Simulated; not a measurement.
# Mo: geometry relaxation (part 1 of 3)

System: Mo (P-1, 2 atoms in the cell).
Method: DFT PBEsol, scalar-relativistic, plane waves, PAW, no spin polarisation.

The structure derives from a Materials Project entry. It belongs to a series of runs on one base structure; here: all atoms moved at random, sigma 0.05 A a component; relaxed back. Figures and captions count atoms from 1; the log counts them from 0 in places.

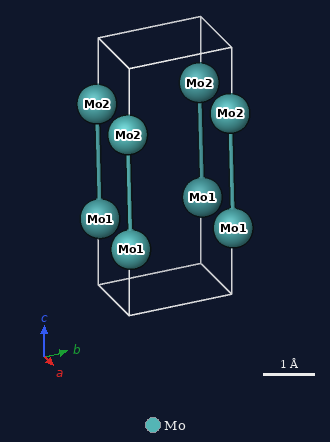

Figure 1. The input geometry (ball-and-stick view of the cell of the calculation, seen slightly off an axis; atoms are numbered from 1 in the order of the input). An atom can appear more than once, as a periodic image.

### Input
```yaml
crystal:
  lattice:
    - [2.7423354246, 0.0, 0.0]
    - [-1.3711677123, 2.3749321434, 0.0]
    - [0.0, 0.0, 4.9841421507]
  atoms:
    - { symbol: Mo, position: [-0.0099550399, 0.0181918322, 0.265118509] }
    - { symbol: Mo, position: [0.0099550399, -0.0181918322, 0.734881491] }
basis:
  ecutwfc: 420
kpoints:
  mp_grid: { grid: [12, 12, 8] }
hamiltonian:
  xc: pbesol
scf:
  occupations: { method: gaussian, width: 0.15 }
output:
  forces: true
  stress: true
  eigenvalues: true
relax:
  adjacent_minimum: "off"
  f_tol: 0.01
  max_steps: 80
  cell: { stress_tol: 0.1 }
```

Run as:
```bash
dft run input.yaml --threads 2 --pin off --max-ram 5120MiB --backend cpu --events-out ev --progress --plain --runs-dir out
```

### Log
```
Engine: dft, x86_64-unknown-linux-gnu
Pseudopotentials: kind: paw
Pseudopotential: Mo, paw, valence charge 14, recommended cutoff 420 eV (normal), Mo.paw
Functional definition: PBEsol
  exchange = pbesol_x
  correlation = pbesol_c
Crystal: 2 atoms, lattice volume = 32.461 Å³
Basis set: ecut = 420 eV, 659 PW (Γ), exchange–correlation on 40×40×72 points (8 copies of the dense FFT grid, shifted against one another)
Bands: 18, of which v1, the nominal top of the filled ones, is band 14 counted from 1 (13 counted from 0)
Symmetry: 2 space group operations
Space group: P-1 (ITA 2), of the structure as read, at distance tolerance 3.2e-5 Å
k-points: 580 of 1152
Non-local potential: Mo, projectors of the file, l = 0: 3, l = 1: 2, l = 2: 2, l = 3: 1
PAW form: soft (Blöchl's): semilocal exchange-correlation on the pseudo side does not see the compensation charge
PAW frozen core: Mo, regenerated for the run's functional, and the local potential with it (the file was generated under x = pbe(κ = 0.804, μ = 0.2195149727645171), c = pbe(β = 0.06672455060314922))
PAW one-centre angular grid: Mo, 590 points (default); XC on 64 Gauss nodes
Initial density: superposition of atomic densities (neutral atoms: chi_scale 0, normalization atom), corrected by the library's trained network
Initial wavefunctions: pseudopotential atomic-orbital guess
Functional: x = pbesol(κ = 0.804, μ = 0.12345679012345678), c = pbesol(β = 0.046)
SCF iter   1: F=—  HF=-9793.067004 eV  |F-HF|=—  |Δ(HF+E_count)|=         —  Δρ=1.22e-2  dr2=5.18e-2  ethr=1.77e-3  ⟨swp⟩=5.1  Hψ=48303  notcnv=0
preconditioner: auto → Kerker (q_TF=auto, 2.662 Å⁻¹)  [metal: Δε(μ)=0.002 eV  Ē_g=4.657 eV  σ=0.150 eV  W_gap=0.01  n_scr=10 (ndim 8)  ℏωp=22.6 eV  f_vac=0.000  D(μ)=2.06/eV (n_scr^D=22)]
SCF iter   2: F=—  HF=-9793.054703 eV  |F-HF|=—  |Δ(HF+E_count)|=   1.23e-2  Δρ=6.12e-3  dr2=1.65e-2  ethr=1.85e-4  ⟨swp⟩=1.0  Hψ=15080  notcnv=0
SCF iter   3: F=—  HF=-9793.050089 eV  |F-HF|=—  |Δ(HF+E_count)|=   4.61e-3  Δρ=9.34e-4  dr2=4.62e-4  ethr=5.88e-5  ⟨swp⟩=2.0  Hψ=13948  notcnv=0
SCF iter   4: F=—  HF=-9793.049967 eV  |F-HF|=—  |Δ(HF+E_count)|=   1.22e-4  Δρ=1.98e-4  dr2=2.67e-5  ethr=1.65e-6  ⟨swp⟩=2.0  Hψ=13723  notcnv=0
SCF iter   5: F=—  HF=-9793.049961 eV  |F-HF|=—  |Δ(HF+E_count)|=   5.67e-6  Δρ=4.51e-5  dr2=7.67e-7  ethr=9.54e-8  ⟨swp⟩=2.0  Hψ=13872  notcnv=0
SCF iter   6: F=-9793.049961 eV  HF=-9793.049961 eV  |F-HF|=1.02e-8  |Δ(HF+E_count)|=   1.63e-7  Δρ=9.32e-6  dr2=2.49e-8  ethr=3.57e-10  ⟨swp⟩=5.2  Hψ=45746  notcnv=0
SCF 1 converged in 6 iterations: F = -9793.049961 eV  dr2 = 2.49e-8
  greatest PAW one-centre occupation: 0.999 electrons in one spin orbital (limit 2), on the Mo atom at site 1 (counted from 0), in its partial waves of l = 0
relax step   1: F+E_penalty+E_count = -9793.04996115 eV  Δ(F+E_penalty+E_count) = +0.000e0 eV  max|allowed force component| = 1.444e0 eV/Å  Δτ_max = 0.0000 Å  P = +2.400 GPa  Ω = 32.461 Å³  (6 SCF iters, dr2 threshold 1.00e-7 eV, accepted)
Crystal: 2 atoms, lattice volume = 32.249 Å³
Basis set: ecut = 420 eV, 647 PW (Γ), exchange–correlation on 40×40×72 points (8 copies of the dense FFT grid, shifted against one another)
Initial density: handed on by an earlier stage of this run
Initial wavefunctions: those handed on with the density
iter 1 solved again at ethr=7.97e-4 eV; its pass at ethr=3.10e-3 eV (dr2=2.23e-1 eV) is discarded
SCF iter   1: F=—  HF=-9793.462301 eV  |F-HF|=—  |Δ(HF+E_count)|=         —  Δρ=3.02e-2  dr2=2.25e-1  ethr=7.97e-4  ⟨swp⟩=1.0  Hψ=66980  notcnv=0
preconditioner: auto → Kerker (q_TF=auto, 2.665 Å⁻¹)  [metal: Δε(μ)=0.007 eV  Ē_g=4.673 eV  σ=0.150 eV  W_gap=0.03  n_scr=10 (ndim 8)  ℏωp=22.7 eV  f_vac=0.000  D(μ)=2.01/eV (n_scr^D=22)]
SCF iter   2: F=—  HF=-9793.424787 eV  |F-HF|=—  |Δ(HF+E_count)|=   3.75e-2  Δρ=1.83e-2  dr2=8.87e-2  ethr=7.97e-4  ⟨swp⟩=1.0  Hψ=10440  notcnv=0
SCF iter   3: F=—  HF=-9793.401255 eV  |F-HF|=—  |Δ(HF+E_count)|=   2.35e-2  Δρ=1.79e-3  dr2=5.57e-4  ethr=3.17e-4  ⟨swp⟩=2.0  Hψ=16057  notcnv=0
SCF iter   4: F=—  HF=-9793.401212 eV  |F-HF|=—  |Δ(HF+E_count)|=   4.28e-5  Δρ=2.96e-4  dr2=4.98e-5  ethr=1.99e-6  ⟨swp⟩=2.6  Hψ=18687  notcnv=0
SCF iter   5: F=—  HF=-9793.401199 eV  |F-HF|=—  |Δ(HF+E_count)|=   1.37e-5  Δρ=7.59e-5  dr2=2.68e-6  ethr=1.78e-7  ⟨swp⟩=2.0  Hψ=13849  notcnv=0
SCF iter   6: F=-9793.401198 eV  HF=-9793.401198 eV  |F-HF|=5.57e-8  |Δ(HF+E_count)|=   7.51e-7  Δρ=1.68e-5  dr2=1.01e-7  ethr=7.14e-10  ⟨swp⟩=5.3  Hψ=46171  notcnv=0
SCF 2 converged in 6 iterations: F = -9793.401198 eV  dr2 = 1.01e-7
relax step   2: F+E_penalty+E_count = -9793.40119786 eV  Δ(F+E_penalty+E_count) = -3.512e-1 eV  max|allowed force component| = 8.876e-1 eV/Å  Δτ_max = 0.1613 Å  P = +0.111 GPa  Ω = 32.249 Å³  energy of the carried Pulay correction = +3.211e-5 eV  (6 SCF iters, dr2 threshold 2.00e-7 eV, accepted)
Crystal: 2 atoms, lattice volume = 31.443 Å³
Basis set: ecut = 420 eV, 609 PW (Γ), exchange–correlation on 40×40×72 points (8 copies of the dense FFT grid, shifted against one another)
iter 1 solved again at ethr=9.41e-4 eV; its pass at ethr=3.10e-3 eV (dr2=2.63e-1 eV) is discarded
SCF iter   1: F=—  HF=-9793.937743 eV  |F-HF|=—  |Δ(HF+E_count)|=         —  Δρ=3.63e-2  dr2=2.65e-1  ethr=9.41e-4  ⟨swp⟩=1.0  Hψ=63054  notcnv=0
preconditioner: auto → Kerker (q_TF=auto, 2.676 Å⁻¹)  [metal: Δε(μ)=0.002 eV  Ē_g=4.730 eV  σ=0.150 eV  W_gap=0.01  n_scr=10 (ndim 8)  ℏωp=22.9 eV  f_vac=0.000  D(μ)=1.96/eV (n_scr^D=22)]
SCF iter   2: F=—  HF=-9793.885891 eV  |F-HF|=—  |Δ(HF+E_count)|=   5.19e-2  Δρ=2.21e-2  dr2=1.00e-1  ethr=9.41e-4  ⟨swp⟩=1.0  Hψ=10440  notcnv=0
SCF iter   3: F=—  HF=-9793.855164 eV  |F-HF|=—  |Δ(HF+E_count)|=   3.07e-2  Δρ=1.84e-3  dr2=4.06e-4  ethr=3.58e-4  ⟨swp⟩=2.4  Hψ=17629  notcnv=0
SCF iter   4: F=—  HF=-9793.855236 eV  |F-HF|=—  |Δ(HF+E_count)|=   7.21e-5  Δρ=2.81e-4  dr2=1.17e-5  ethr=1.45e-6  ⟨swp⟩=2.6  Hψ=19553  notcnv=0
SCF iter   5: F=—  HF=-9793.855238 eV  |F-HF|=—  |Δ(HF+E_count)|=   1.57e-6  Δρ=3.82e-5  dr2=3.11e-7  ethr=4.18e-8  ⟨swp⟩=2.1  Hψ=16215  notcnv=0
SCF iter   6: F=-9793.855237 eV  HF=-9793.855237 eV  |F-HF|=1.50e-9  |Δ(HF+E_count)|=   3.26e-8  Δρ=8.06e-6  dr2=1.14e-8  ethr=7.14e-10  ⟨swp⟩=5.1  Hψ=41882  notcnv=0
SCF 3 converged in 6 iterations: F = -9793.855237 eV  dr2 = 1.14e-8
relax step   3: F+E_penalty+E_count = -9793.85523749 eV  Δ(F+E_penalty+E_count) = -4.540e-1 eV  max|allowed force component| = 7.177e-1 eV/Å  Δτ_max = 0.1965 Å  P = +2.012 GPa  Ω = 31.443 Å³  energy of the carried Pulay correction = +1.559e-4 eV  (6 SCF iters, dr2 threshold 2.00e-7 eV, accepted)
Crystal: 2 atoms, lattice volume = 31.642 Å³
Basis set: ecut = 420 eV, 621 PW (Γ), exchange–correlation on 40×40×72 points (8 copies of the dense FFT grid, shifted against one another)
iter 1 solved again at ethr=9.60e-4 eV; its pass at ethr=3.10e-3 eV (dr2=2.69e-1 eV) is discarded
SCF iter   1: F=—  HF=-9794.305854 eV  |F-HF|=—  |Δ(HF+E_count)|=         —  Δρ=3.74e-2  dr2=2.70e-1  ethr=9.60e-4  ⟨swp⟩=1.0  Hψ=64247  notcnv=0
preconditioner: auto → Kerker (q_TF=auto, 2.673 Å⁻¹)  [metal: Δε(μ)=0.003 eV  Ē_g=4.605 eV  σ=0.150 eV  W_gap=0.01  n_scr=10 (ndim 8)  ℏωp=22.9 eV  f_vac=0.000  D(μ)=2.35/eV (n_scr^D=22)]
SCF iter   2: F=—  HF=-9794.259575 eV  |F-HF|=—  |Δ(HF+E_count)|=   4.63e-2  Δρ=2.25e-2  dr2=9.99e-2  ethr=9.60e-4  ⟨swp⟩=1.0  Hψ=10440  notcnv=0
SCF iter   3: F=—  HF=-9794.232396 eV  |F-HF|=—  |Δ(HF+E_count)|=   2.72e-2  Δρ=1.73e-3  dr2=3.54e-4  ethr=3.57e-4  ⟨swp⟩=2.1  Hψ=16254  notcnv=0
SCF iter   4: F=—  HF=-9794.232411 eV  |F-HF|=—  |Δ(HF+E_count)|=   1.49e-5  Δρ=2.49e-4  dr2=9.97e-6  ethr=1.26e-6  ⟨swp⟩=2.7  Hψ=19555  notcnv=0
SCF iter   5: F=—  HF=-9794.232412 eV  |F-HF|=—  |Δ(HF+E_count)|=   1.22e-6  Δρ=3.94e-5  dr2=3.39e-7  ethr=3.56e-8  ⟨swp⟩=2.7  Hψ=17404  notcnv=0
SCF iter   6: F=-9794.232412 eV  HF=-9794.232412 eV  |F-HF|=7.94e-9  |Δ(HF+E_count)|=   5.15e-8  Δρ=7.54e-6  dr2=1.75e-8  ethr=7.14e-10  ⟨swp⟩=5.1  Hψ=42199  notcnv=0
SCF 4 converged in 6 iterations: F = -9794.232412 eV  dr2 = 1.75e-8
relax step   4: F+E_penalty+E_count = -9794.23241186 eV  Δ(F+E_penalty+E_count) = -3.772e-1 eV  max|allowed force component| = 8.829e-1 eV/Å  Δτ_max = 0.1950 Å  P = -3.848 GPa  Ω = 31.642 Å³  energy of the carried Pulay correction = +1.250e-4 eV  (6 SCF iters, dr2 threshold 2.00e-7 eV, accepted)
Crystal: 2 atoms, lattice volume = 31.515 Å³
Basis set: ecut = 420 eV, 613 PW (Γ), exchange–correlation on 40×40×72 points (8 copies of the dense FFT grid, shifted against one another)
iter 1 solved again at ethr=8.86e-4 eV; its pass at ethr=3.10e-3 eV (dr2=2.48e-1 eV) is discarded
SCF iter   1: F=—  HF=-9794.628034 eV  |F-HF|=—  |Δ(HF+E_count)|=         —  Δρ=3.64e-2  dr2=2.49e-1  ethr=8.86e-4  ⟨swp⟩=1.0  Hψ=65896  notcnv=0
preconditioner: auto → none  [metal: Δε(μ)=0.010 eV  Ē_g=4.671 eV  σ=0.150 eV  W_gap=0.04  n_scr=6 (ndim 8)  ℏωp=22.9 eV  f_vac=0.000  D(μ)=1.55/eV (n_scr^D=18)]
SCF iter   2: F=—  HF=-9794.563726 eV  |F-HF|=—  |Δ(HF+E_count)|=   6.43e-2  Δρ=1.70e-2  dr2=2.93e-2  ethr=8.86e-4  ⟨swp⟩=2.5  Hψ=18046  notcnv=0
SCF iter   3: F=—  HF=-9794.562129 eV  |F-HF|=—  |Δ(HF+E_count)|=   1.60e-3  Δρ=4.30e-3  dr2=2.68e-3  ethr=1.05e-4  ⟨swp⟩=1.0  Hψ=10440  notcnv=0
SCF iter   4: F=—  HF=-9794.562611 eV  |F-HF|=—  |Δ(HF+E_count)|=   4.82e-4  Δρ=1.46e-3  dr2=2.57e-3  ethr=9.58e-6  ⟨swp⟩=2.3  Hψ=16208  notcnv=0
SCF iter   5: F=—  HF=-9794.561981 eV  |F-HF|=—  |Δ(HF+E_count)|=   6.30e-4  Δρ=3.50e-4  dr2=1.05e-5  ethr=9.16e-6  ⟨swp⟩=2.0  Hψ=14089  notcnv=0
SCF iter   6: F=—  HF=-9794.561980 eV  |F-HF|=—  |Δ(HF+E_count)|=   8.70e-7  Δρ=4.95e-5  dr2=2.03e-7  ethr=3.75e-8  ⟨swp⟩=2.4  Hψ=15937  notcnv=0
SCF iter   7: F=-9794.561980 eV  HF=-9794.561980 eV  |F-HF|=3.46e-10  |Δ(HF+E_count)|=   7.72e-9  Δρ=4.94e-6  dr2=2.36e-9  ethr=7.14e-10  ⟨swp⟩=5.2  Hψ=42026  notcnv=0
SCF 5 converged in 7 iterations: F = -9794.561980 eV  dr2 = 2.36e-9
relax step   5: F+E_penalty+E_count = -9794.56198042 eV  Δ(F+E_penalty+E_count) = -3.296e-1 eV  max|allowed force component| = 8.018e-1 eV/Å  Δτ_max = 0.1952 Å  P = -4.493 GPa  Ω = 31.515 Å³  energy of the carried Pulay correction = +1.447e-4 eV  (7 SCF iters, dr2 threshold 2.00e-7 eV, accepted)
Crystal: 2 atoms, lattice volume = 31.397 Å³
Basis set: ecut = 420 eV, 617 PW (Γ), exchange–correlation on 40×40×72 points (8 copies of the dense FFT grid, shifted against one another)
iter 1 solved again at ethr=2.24e-4 eV; its pass at ethr=3.10e-3 eV (dr2=6.26e-2 eV) is discarded
SCF iter   1: F=—  HF=-9794.884714 eV  |F-HF|=—  |Δ(HF+E_count)|=         —  Δρ=1.96e-2  dr2=6.28e-2  ethr=2.24e-4  ⟨swp⟩=1.0  Hψ=67082  notcnv=0
preconditioner: auto → none  [metal: Δε(μ)=0.015 eV  Ē_g=4.716 eV  σ=0.150 eV  W_gap=0.06  n_scr=6 (ndim 8)  ℏωp=23.0 eV  f_vac=0.000  D(μ)=1.06/eV (n_scr^D=4)]
SCF iter   2: F=—  HF=-9794.868475 eV  |F-HF|=—  |Δ(HF+E_count)|=   1.62e-2  Δρ=9.28e-3  dr2=8.95e-3  ethr=2.24e-4  ⟨swp⟩=2.6  Hψ=16977  notcnv=0
SCF iter   3: F=—  HF=-9794.867417 eV  |F-HF|=—  |Δ(HF+E_count)|=   1.06e-3  Δρ=1.99e-3  dr2=1.41e-3  ethr=3.20e-5  ⟨swp⟩=2.5  Hψ=14669  notcnv=0
SCF iter   4: F=—  HF=-9794.867259 eV  |F-HF|=—  |Δ(HF+E_count)|=   1.58e-4  Δρ=8.17e-4  dr2=5.66e-4  ethr=5.03e-6  ⟨swp⟩=2.1  Hψ=15262  notcnv=0
SCF iter   5: F=—  HF=-9794.867122 eV  |F-HF|=—  |Δ(HF+E_count)|=   1.37e-4  Δρ=2.26e-4  dr2=2.14e-5  ethr=2.02e-6  ⟨swp⟩=2.0  Hψ=13915  notcnv=0
SCF iter   6: F=—  HF=-9794.867118 eV  |F-HF|=—  |Δ(HF+E_count)|=   3.96e-6  Δρ=3.62e-5  dr2=3.04e-7  ethr=7.66e-8  ⟨swp⟩=2.0  Hψ=13940  notcnv=0
SCF iter   7: F=-9794.867118 eV  HF=-9794.867118 eV  |F-HF|=1.71e-10  |Δ(HF+E_count)|=   4.14e-8  Δρ=3.46e-6  dr2=1.33e-9  ethr=7.14e-10  ⟨swp⟩=5.0  Hψ=41938  notcnv=0
SCF 6 converged in 7 iterations: F = -9794.867118 eV  dr2 = 1.33e-9
relax step   6: F+E_penalty+E_count = -9794.86711811 eV  Δ(F+E_penalty+E_count) = -3.051e-1 eV  max|allowed force component| = 3.010e-1 eV/Å  Δτ_max = 0.0817 Å  P = -5.670 GPa  Ω = 31.397 Å³  energy of the carried Pulay correction = +1.631e-4 eV  (7 SCF iters, dr2 threshold 2.00e-7 eV, accepted)
Crystal: 2 atoms, lattice volume = 28.931 Å³
Basis set: ecut = 420 eV, 579 PW (Γ), exchange–correlation on 40×40×72 points (8 copies of the dense FFT grid, shifted against one another)
iter 1 solved again at ethr=8.36e-5 eV; its pass at ethr=3.10e-3 eV (dr2=2.34e-2 eV) is discarded
SCF iter   1: F=—  HF=-9794.826155 eV  |F-HF|=—  |Δ(HF+E_count)|=         —  Δρ=1.49e-2  dr2=2.34e-2  ethr=8.36e-5  ⟨swp⟩=1.0  Hψ=68272  notcnv=0
preconditioner: auto → none  [metal: Δε(μ)=0.006 eV  Ē_g=5.154 eV  σ=0.150 eV  W_gap=0.02  n_scr=6 (ndim 8)  ℏωp=23.9 eV  f_vac=0.000  D(μ)=0.91/eV (n_scr^D=2)]
SCF iter   2: F=—  HF=-9794.823863 eV  |F-HF|=—  |Δ(HF+E_count)|=   2.29e-3  Δρ=7.28e-3  dr2=4.28e-3  ethr=8.36e-5  ⟨swp⟩=2.0  Hψ=16111  notcnv=0
SCF iter   3: F=—  HF=-9794.824177 eV  |F-HF|=—  |Δ(HF+E_count)|=   3.15e-4  Δρ=1.06e-3  dr2=1.71e-4  ethr=1.53e-5  ⟨swp⟩=1.0  Hψ=10440  notcnv=0
SCF iter   4: F=—  HF=-9794.824163 eV  |F-HF|=—  |Δ(HF+E_count)|=   1.37e-5  Δρ=1.90e-4  dr2=2.36e-5  ethr=6.09e-7  ⟨swp⟩=2.2  Hψ=16179  notcnv=0
SCF iter   5: F=—  HF=-9794.824157 eV  |F-HF|=—  |Δ(HF+E_count)|=   5.90e-6  Δρ=9.89e-5  dr2=7.79e-7  ethr=8.42e-8  ⟨swp⟩=2.0  Hψ=14405  notcnv=0
SCF iter   6: F=-9794.824157 eV  HF=-9794.824157 eV  |F-HF|=1.62e-9  |Δ(HF+E_count)|=   2.89e-8  Δρ=1.52e-5  dr2=1.85e-8  ethr=7.14e-10  ⟨swp⟩=5.0  Hψ=42601  notcnv=0
SCF 7 converged in 6 iterations: F = -9794.824157 eV  dr2 = 1.85e-8
relax step   7: F+E_penalty+E_count = -9794.82415743 eV  Δ(F+E_penalty+E_count) = +4.296e-2 eV  max|allowed force component| = 3.415e-1 eV/Å  Δτ_max = 0.0532 Å  P = +18.599 GPa  Ω = 28.931 Å³  energy of the carried Pulay correction = +5.629e-4 eV  (6 SCF iters, dr2 threshold 2.00e-7 eV, rejected (line search))
Crystal: 2 atoms, lattice volume = 30.922 Å³
iter 1 solved again at ethr=4.39e-5 eV; its pass at ethr=3.10e-3 eV (dr2=1.23e-2 eV) is discarded
SCF iter   1: F=—  HF=-9794.951655 eV  |F-HF|=—  |Δ(HF+E_count)|=         —  Δρ=9.09e-3  dr2=1.23e-2  ethr=4.39e-5  ⟨swp⟩=1.8  Hψ=65410  notcnv=0
preconditioner: auto → none  [metal: Δε(μ)=0.003 eV  Ē_g=4.782 eV  σ=0.150 eV  W_gap=0.01  n_scr=6 (ndim 8)  ℏωp=23.1 eV  f_vac=0.000  D(μ)=0.93/eV (n_scr^D=2)]
SCF iter   2: F=—  HF=-9794.949989 eV  |F-HF|=—  |Δ(HF+E_count)|=   1.67e-3  Δρ=4.36e-3  dr2=2.00e-3  ethr=4.38e-5  ⟨swp⟩=2.0  Hψ=16937  notcnv=0
SCF iter   3: F=—  HF=-9794.950105 eV  |F-HF|=—  |Δ(HF+E_count)|=   1.16e-4  Δρ=6.80e-4  dr2=1.09e-4  ethr=7.14e-6  ⟨swp⟩=1.0  Hψ=10440  notcnv=0
SCF iter   4: F=—  HF=-9794.950115 eV  |F-HF|=—  |Δ(HF+E_count)|=   9.68e-6  Δρ=2.62e-4  dr2=6.75e-5  ethr=3.90e-7  ⟨swp⟩=2.2  Hψ=16657  notcnv=0
SCF iter   5: F=—  HF=-9794.950100 eV  |F-HF|=—  |Δ(HF+E_count)|=   1.56e-5  Δρ=8.49e-5  dr2=4.90e-7  ethr=2.41e-7  ⟨swp⟩=2.0  Hψ=14181  notcnv=0
SCF iter   6: F=—  HF=-9794.950100 eV  |F-HF|=—  |Δ(HF+E_count)|=   2.79e-7  Δρ=9.41e-6  dr2=2.11e-8  ethr=1.75e-9  ⟨swp⟩=2.4  Hψ=18871  notcnv=0
SCF iter   7: F=—  HF=-9794.950100 eV  |F-HF|=—  |Δ(HF+E_count)|=   6.07e-9  Δρ=1.84e-6  dr2=4.69e-10  ethr=7.54e-11  ⟨swp⟩=2.4  Hψ=17471  notcnv=0
SCF iter   8: F=-9794.950100 eV  HF=-9794.950100 eV  |F-HF|=0.00e0  |Δ(HF+E_count)|=  1.80e-10  Δρ=4.01e-7  dr2=1.18e-11  ethr=1.00e-12  ⟨swp⟩=4.0  Hψ=36158  notcnv=0
SCF 8 converged in 8 iterations: F = -9794.950100 eV  dr2 = 1.18e-11
relax step   8: F+E_penalty+E_count = -9794.95009983 eV  Δ(F+E_penalty+E_count) = -8.298e-2 eV  max|allowed force component| = 8.624e-2 eV/Å  Δτ_max = 0.0401 Å  P = -2.492 GPa  Ω = 30.922 Å³  energy of the carried Pulay correction = +2.376e-4 eV  (8 SCF iters, accepted)
Crystal: 2 atoms, lattice volume = 30.652 Å³
iter 1 solved again at ethr=2.88e-6 eV; its pass at ethr=3.10e-3 eV (dr2=8.06e-4 eV) is discarded
SCF iter   1: F=—  HF=-9794.957883 eV  |F-HF|=—  |Δ(HF+E_count)|=         —  Δρ=2.45e-3  dr2=8.08e-4  ethr=2.88e-6  ⟨swp⟩=2.2  Hψ=65588  notcnv=0
preconditioner: auto → none  [metal: Δε(μ)=0.035 eV  Ē_g=4.827 eV  σ=0.150 eV  W_gap=0.13  n_scr=6 (ndim 8)  ℏωp=23.2 eV  f_vac=0.000  D(μ)=0.83/eV (n_scr^D=2)]
SCF iter   2: F=—  HF=-9794.957744 eV  |F-HF|=—  |Δ(HF+E_count)|=   1.39e-4  Δρ=1.16e-3  dr2=1.38e-4  ethr=2.88e-6  ⟨swp⟩=2.0  Hψ=16181  notcnv=0
SCF iter   3: F=—  HF=-9794.957747 eV  |F-HF|=—  |Δ(HF+E_count)|=   3.62e-6  Δρ=2.48e-4  dr2=4.10e-5  ethr=4.93e-7  ⟨swp⟩=2.0  Hψ=13912  notcnv=0
SCF iter   4: F=—  HF=-9794.957738 eV  |F-HF|=—  |Δ(HF+E_count)|=   8.97e-6  Δρ=8.80e-5  dr2=4.00e-6  ethr=1.46e-7  ⟨swp⟩=2.0  Hψ=14779  notcnv=0
iter 5 did not close the SCF: its close was put off for the readings that it lacked (scf_convergence_deferred on its scf_iter line)
SCF iter   5: F=-9794.957737 eV  HF=-9794.957737 eV  |F-HF|=5.22e-8  |Δ(HF+E_count)|=   8.33e-7  Δρ=2.30e-5  dr2=1.05e-7  ethr=1.43e-8  ⟨swp⟩=2.0  Hψ=13922  notcnv=0
SCF iter   6: F=-9794.957737 eV  HF=-9794.957737 eV  |F-HF|=7.64e-11  |Δ(HF+E_count)|=   5.04e-9  Δρ=3.67e-6  dr2=1.28e-9  ethr=3.74e-10  ⟨swp⟩=2.0  Hψ=34857  notcnv=0
SCF 9 converged in 6 iterations: F = -9794.957737 eV  dr2 = 1.28e-9
relax step   9: F+E_penalty+E_count = -9794.95773748 eV  Δ(F+E_penalty+E_count) = -7.638e-3 eV  max|allowed force component| = 2.834e-3 eV/Å  Δτ_max = 0.0072 Å  P = -0.124 GPa  Ω = 30.652 Å³  energy of the carried Pulay correction = +2.805e-4 eV  (6 SCF iters, dr2 threshold 2.00e-7 eV, accepted)
Crystal: 2 atoms, lattice volume = 30.638 Å³
iter 1 solved again at ethr=6.12e-8 eV; its pass at ethr=3.10e-3 eV (dr2=1.71e-5 eV) is discarded
```

The PBEsol cell relaxation behind this (2 atoms in its input) took 39 s (wall time) on 2 threads of AMD EPYC 9R45 (Zen 5), with a peak memory of 0.64 GiB. The host was shared, so the time is rough. The program was a development build.
